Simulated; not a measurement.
# The band structure of TiTe₂, by element

A single layer of TiTe₂ with a hexagonal cell, 3.4 Å from its lowest to its highest nuclei; a = 3.777 Å in the plane. Calculated with the PBE functional (a plane-wave cutoff of 420 eV and 18 × 18 × 1 k-points). The size of the dots shows how much of each state lies on each element, as shares of the weight projected on atoms.

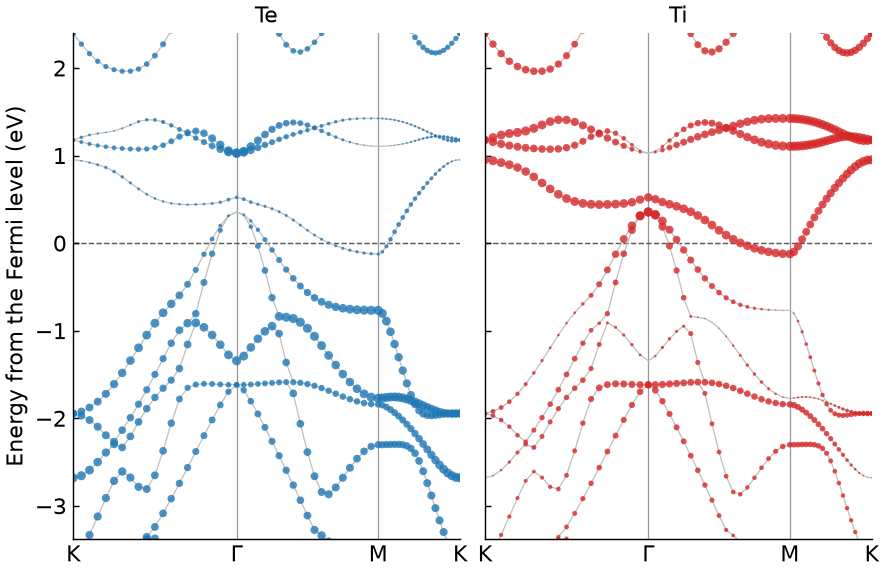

Within 0.3 eV of the Fermi level the states on these lines have 79 % of their weight on Ti and 21 % on Te. Spin–orbit coupling is left out.

Cost of the run (SCF, bands and DOS, PBE, TiTe2, 3 atoms, k-mesh 18×18×1, cutoff 420 eV): 4.1 s of wall time on 8 threads of Arm Neoverse V2, shared host.
